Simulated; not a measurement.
# VSi₂: what photoemission sees of the valence band

VSi₂ in the hexagonal space group P6₂22, with a = 4.535 Å and c = 6.319 Å. Calculated with the LDA functional (a plane-wave cutoff of 420 eV and 12 × 12 × 6 k-points); the density of states was taken on 18 × 18 × 10 k-points. Each shell's density of states is weighted with its atomic cross section and its angular factor (unpolarised light, analyser at 90°) and broadened (Gaussian of 0.1 eV, Lorentzian of 0.2 eV growing by 0.05 eV per eV of depth).

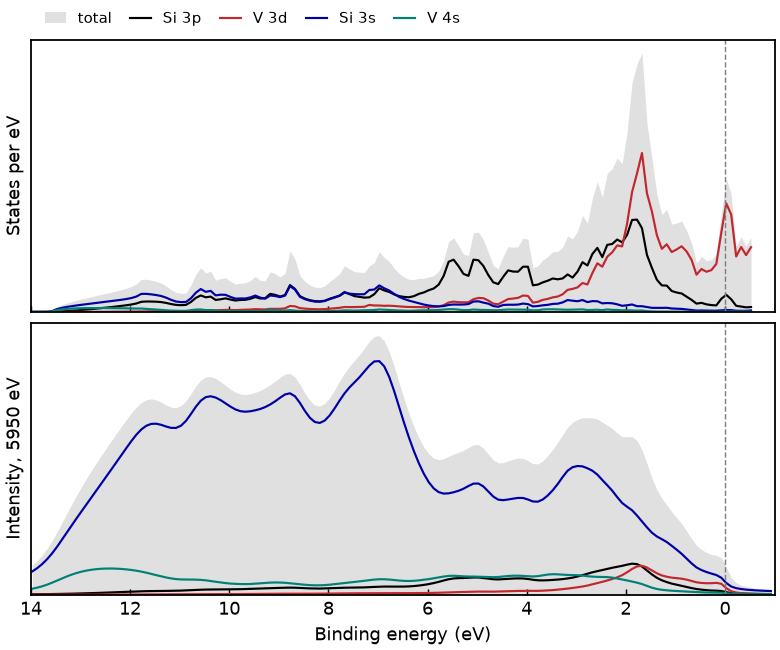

Of the filled states in the plot 18 % are Si 3s, but they give 81 % of the intensity that these states yield at 5950 eV, since their cross section per electron is the larger one. In the plot the spectrum peaks at 2.8 eV (Si 3s, 71 %), 5.0 eV (Si 3s, 74 %), 7.0 eV (Si 3s, 90 %), 8.8 eV (Si 3s, 91 %), 10.4 eV (Si 3s, 91 %) and 11.6 eV (Si 3s, 87 %).

The levels are Kohn–Sham ones, so measured peaks can lie elsewhere, and satellites and background are missing. Whether VSi₂ takes this structure at room conditions isn't tested here.

The run (SCF, bands and DOS, LDA, spin-polarised, VSi2, 9 atoms, k-mesh 12×12×6, cutoff 420 eV, dense mesh 18×18×10) took 3.8 min on 2 threads of Arm Neoverse V2, shared host.
